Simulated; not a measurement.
## Single-point calculation, with input and output: SnSe₂

- system: SnSe₂, multiplicity 3
- method: UKS PBE0-D4/def2-SVP

The geometry comes from this level: PBE-D4/def2-TZVP.

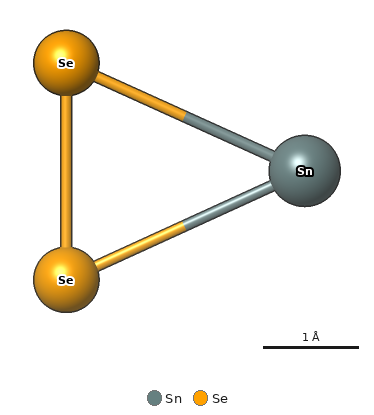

The input geometry (ball-and-stick view, seen on its broad side). Sticks mark near contacts.

### Results in brief

```json
{"quantity": "outcome", "value": "converged"}
{"quantity": "total energy", "value": "−136500.5474 eV"}
{"quantity": "mean-field energy", "value": "−136500.4242 eV"}
{"quantity": "dispersion energy", "value": "−0.1232 eV"}
{"quantity": "⟨S²⟩", "value": "2.006"}
{"quantity": "SCF solution under orbital rotations", "value": "stable"}
{"quantity": "HOMO (either spin)", "value": "−4.67 eV"}
{"quantity": "LUMO (either spin)", "value": "−4.04 eV"}
{"quantity": "hardware", "value": "4 threads of Arm Neoverse V1, 23 GiB of memory available, shared host"}
{"quantity": "wall time", "value": "3.2 s (CPU time 12 s)"}
{"quantity": "peak memory", "value": "0.3 GiB"}
```

### The input
```yaml
crystal:
  periodic: [false, false, false]
  atoms:
    - {symbol: Sn, position_ang: [0.522650, 1.432915, -0.688273]}
    - {symbol: Se, position_ang: [0.086536, -0.350602, 1.369965]}
    - {symbol: Se, position_ang: [-0.609186, -1.082314, -0.681702]}
basis:
  gaussian: {orbitals: def2-SVP, initial_orbitals: start.molden}
magnetization: {spin_polarized: true, initial_magnetization: 2}
hamiltonian: {xc: pbe0, dispersion: d4}
output: {orbitals: {seedname: orbitals}}
```

Command:
```bash
dft run in.yaml --threads 4 --pin off --events-out ev --progress --plain --max-ram 3916MiB
```

### Output
```
Functional definition: PBE0
  name "PBE0"
  cite "Adamo & Barone, J. Chem. Phys. 110, 6158 (1999) doi:10.1063/1.478522"
  cite "Perdew, Burke & Ernzerhof, Phys. Rev. Lett. 77, 3865 (1996) doi:10.1103/PhysRevLett.77.3865"
  parent pbe
  parameter a = 0.25
  parameter kappa = 0.804
  parameter beta = 0.06672455060314922
  exchange = (1 - a)*pbe_x(kappa = kappa, mu = beta*pi^2/3) + a*exact_x
  correlation = pbe_c(beta = beta)
956 factors; integrals over basis functions are off by at most 8.7e-4 eV
mean field evaluation 1: about -136500.2557 eV, gradient 1.9e1 eV
mean field evaluation 2: about -136500.4126 eV, gradient 3.1e-1 eV
mean field evaluation 4: about -136500.4242 eV, gradient 2.6e-3 eV
mean field evaluation 8: about -136500.3082 eV, gradient 5.1e0 eV
mean field evaluation 16: about -136500.4242 eV, gradient 9.6e-3 eV
mean field -136500.42422787 eV, -5016.2980670636 hartree, gradient 2.1e-5 eV, S^2 2.005912; 2 other end points of the search recorded, 0 dependent functions left out
reference -136500.42424928 eV, -5016.2980678505 hartree; 46, 44 occupied and 44, 46 virtual orbitals, 956 factors
Total energy: -136500.54744594 eV, -5016.3025952441 hartree
```

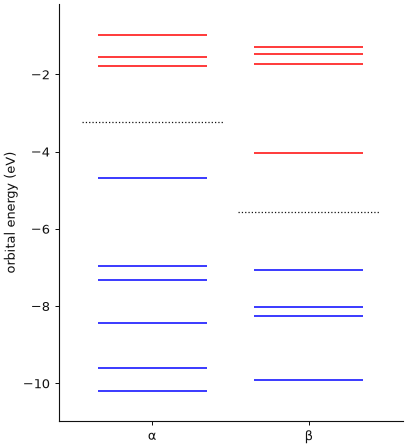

Orbital energies near the frontier for α and β spins; the dotted line parts filled from empty levels, and levels within 0.02 eV of each other stand side by side. α: highest filled −4.67 eV, lowest empty −1.79 eV, 2.88 eV apart; β: highest filled −7.06 eV, lowest empty −4.04 eV, 3.02 eV apart.
